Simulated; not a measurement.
**Single-point calculation of CH4B2N (charge −1)**

System: CH4B2N, charge −1.
Method: RKS B3LYP-D4/def2-TZVPPD.

The geometry is a minimum found at another level. The geometry comes from this level: PBE0-D4/def2-TZVPD.

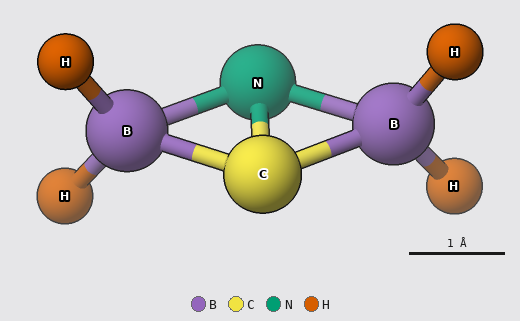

Figure 1. The input geometry (ball-and-stick view, seen at a tilt).

### The input
```yaml
crystal:
  periodic: [false, false, false]
  atoms:
    - {symbol: B, position_ang: [-0.186830, 1.281863, -0.544085]}
    - {symbol: C, position_ang: [0.171941, 0.294731, 0.608429]}
    - {symbol: B, position_ang: [0.197224, -1.264120, 0.580688]}
    - {symbol: N, position_ang: [-0.154998, -0.264886, -0.546670]}
    - {symbol: H, position_ang: [-1.279561, 1.826991, -0.555330]}
    - {symbol: H, position_ang: [0.704781, 1.868940, -1.137163]}
    - {symbol: H, position_ang: [-0.718395, -1.893004, 1.088123]}
    - {symbol: H, position_ang: [1.265838, -1.850515, 0.506008]}
basis:
  gaussian: {orbitals: "def2-TZVPPD.json"}
total_charge: -1
hamiltonian: {xc: {name: B3LYP}, dispersion: d4}
```

Command:
```bash
dft run in.yaml --threads 2 --pin off --events-out ev --progress --plain --max-ram 4352MiB
```

### Log
```
Functional definition: B3LYP
  name "B3LYP"
  cite "Stephens, Devlin, Chabalowski & Frisch, J. Phys. Chem. 98, 11623 (1994) doi:10.1021/j100096a001"
  cite "Becke, Phys. Rev. A 38, 3098 (1988) doi:10.1103/PhysRevA.38.3098"
  cite "Lee, Yang & Parr, Phys. Rev. B 37, 785 (1988) doi:10.1103/PhysRevB.37.785"
  cite "Vosko, Wilk & Nusair, Can. J. Phys. 58, 1200 (1980) doi:10.1139/p80-159"
  parameter a0 = 0.2
  parameter ax = 0.72
  parameter ac = 0.81
  exchange = (1 - a0 - ax)*slater_x + ax*b88_x + a0*exact_x
  correlation = (1 - ac)*vwn_rpa_c + ac*lyp_c
919 factors; their error is unknown
mean field evaluation 1: about -3944.2391 eV, gradient 2.3e1 eV
mean field evaluation 2: about -3944.7105 eV, gradient 2.0e1 eV
mean field evaluation 4: about -3945.8285 eV, gradient 1.9e0 eV
mean field evaluation 8: about -3945.8379 eV, gradient 1.4e-2 eV
mean field evaluation 16: about -3945.8329 eV, gradient 2.5e-5 eV
mean field -3945.83293684 eV, -145.0066858472 hartree, gradient 2.5e-5 eV, S^2 0.000000; 0 other end points of the search recorded, 0 dependent functions left out
reference -3945.83321704 eV, -145.0066961442 hartree; 14, 14 occupied and 202, 202 virtual orbitals, 919 factors
Total energy: -3946.08051453 eV, -145.0157841594 hartree
```

### Results in brief

| quantity | value |
| --- | --- |
| outcome | converged |
| total energy | −3946.0805 eV |
| mean-field energy | −3945.8332 eV |
| dispersion energy | −0.2473 eV |
| SCF solution under orbital rotations | stable |
| hardware | 2 threads of Arm Neoverse V2, 23 GiB of memory available, shared host |
| wall time | 3.6 s (CPU time 6.8 s) |
| peak memory | 0.4 GiB |
